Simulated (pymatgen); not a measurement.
# X-ray and neutron powder patterns of InF₃

InF₃ in the trigonal space group R3̄c; a = 5.410 Å and c = 14.377 Å. The two patterns below are simulations from the same structure, for Ag Kα radiation (0.5609 Å) and neutrons of 1.622 Å (without magnetic scattering). The axis Q = 4π sin θ/λ doesn’t depend on the wavelength, so lines of the same planes stand at the same place.

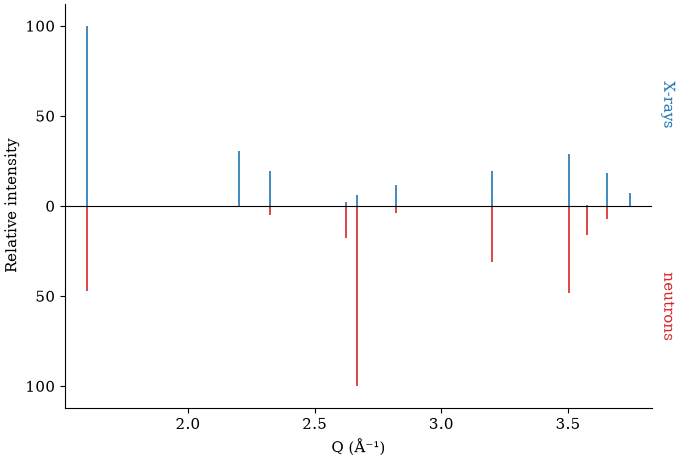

In the range that both cover, (012) (d = 3.925 Å) is the strongest line with X-rays and (113) (d = 2.356 Å) with neutrons. (113) goes from 6 % with X-rays to 100 % with neutrons. (012) goes from 100 % with X-rays to 48 % with neutrons. X-rays scatter from electrons, so In with 49 of them outweighs F with 9, and the atoms' scattering falls off towards high Q. Neutrons scatter from nuclei, without such a fall-off, and with scattering lengths that have nothing to do with the number of electrons: 4.1 fm for In and 5.7 fm for F. The X-ray pattern was computed with B factors of 0.5 to 1.1 Å², the neutron pattern with B factors of 1.0 to 1.5 Å². Both patterns are scaled to their strongest line in the range shown; lines under about 0.5 % are missing.

Wall times of the underlying runs (pymatgen, InF3), all on 1 thread of Arm Neoverse V2, shared host:

| run | wall time |
| --- | --- |
| X-ray powder pattern | 1.2 s |
| neutron powder pattern | 1.2 s |
